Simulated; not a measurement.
# The crystal structure of Ta₂O₅

Ta₂O₅ (space group C2/m, No. 12), with a = 12.991 Å, b = 3.838 Å, c = 3.865 Å and β = 90.2°. This is the relaxed structure, by PBEsol.

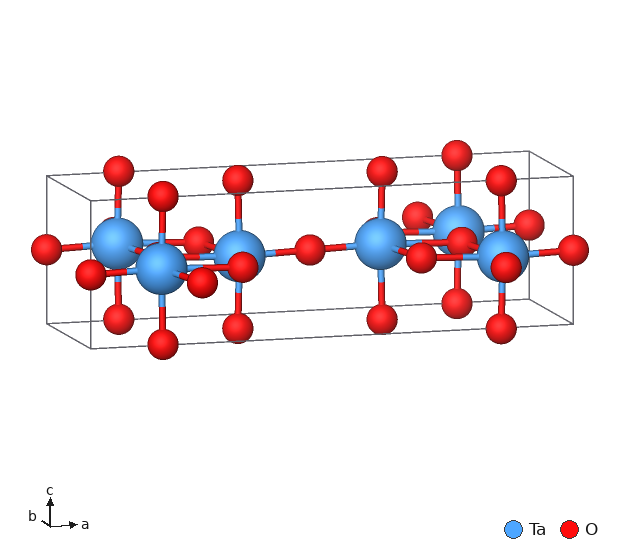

The frame is the conventional cell. Atoms beyond the cell are drawn where they complete the neighbours of those inside.

Around each Ta lie six O, five at 1.89–1.99 Å and one at 2.19 Å. The bonds link all atoms into one three-dimensional net.

The conventional cell holds 2 formula units in 192.7 Å³, which makes a density of 7.61 g/cm³.

Measured cost: 6.7 min on 4 threads of Arm Neoverse V1, shared host (cell relaxation, PBEsol, Ta2O5, 7 atoms, k-mesh 6×6×4, cutoff 600 eV).
